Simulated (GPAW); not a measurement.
# WC: what the fields show

```xyz
2
Lattice="2.9065 0.0000 0.0000 -1.4532 2.5171 0.0000 0.0000 0.0000 2.8366" Properties=species:S:1:pos:R:3 pbc="T T T"
W     0.0000    0.0000    0.0000
C     1.4533    0.8390    1.4183
```

Space group P-6m2; computed pressure about 11 GPa in this cell.

Theory: GPAW Kohn-Sham DFT of a periodic cell, RPBE, GPAW PAW data sets (gpaw-data 1.2.1) (GPAW).

In a PAW calculation such maps are meaningful between the atoms, not at the nuclei.

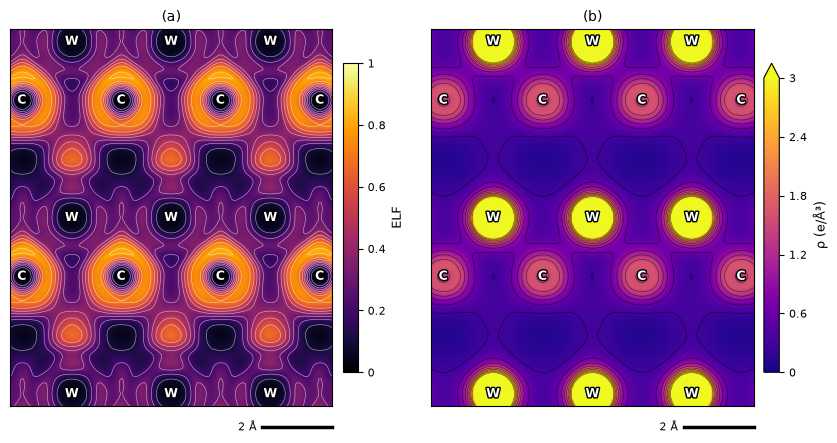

Figure 1. (a) electron localisation function; (b) valence pseudo-density on the (110) plane of the conventional cell.

**What do the fields say about this system?**

The section cuts through W and C sites.
W–C (2.20 Å): ρ at the midpoint is about 0.66 e/Å³; the ELF peaks at about 0.80 in the valence shell of C, 0.7 Å from its nucleus, and is about 0.40 at the midpoint.
W–W (2.84 Å): the density is about 0.37 e/Å³ at the midpoint; the ELF is about 0.30 at the midpoint.
Between the atoms the lowest density in this plane is 0.11 e/Å³.

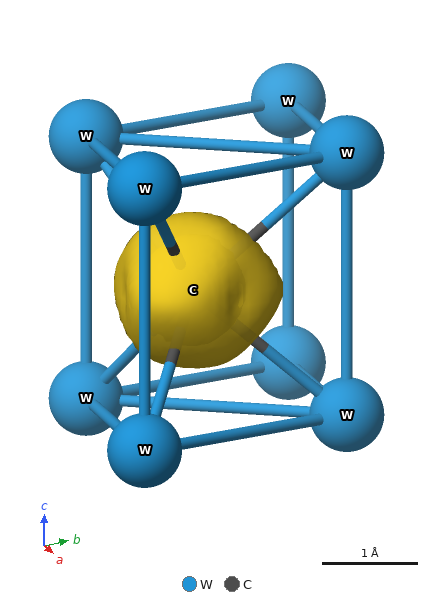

Figure 2. Isosurface of the electron localisation function at 0.7 (yellow), seen slightly off an axis. Only the valence region is drawn (cores and ρ < 0.01 e/Å³ removed). Sticks mark near contacts.

**Describe the localisation domains.**

The surface consists of one region wrapped around C (its valence shell), counted in one cell of 2 atoms. Any copies at cell faces, edges or corners count once.

The GPAW run behind this (2 atoms in its input) needed 16 s (wall time) on one thread of Arm Neoverse V1. The host was shared with other jobs.
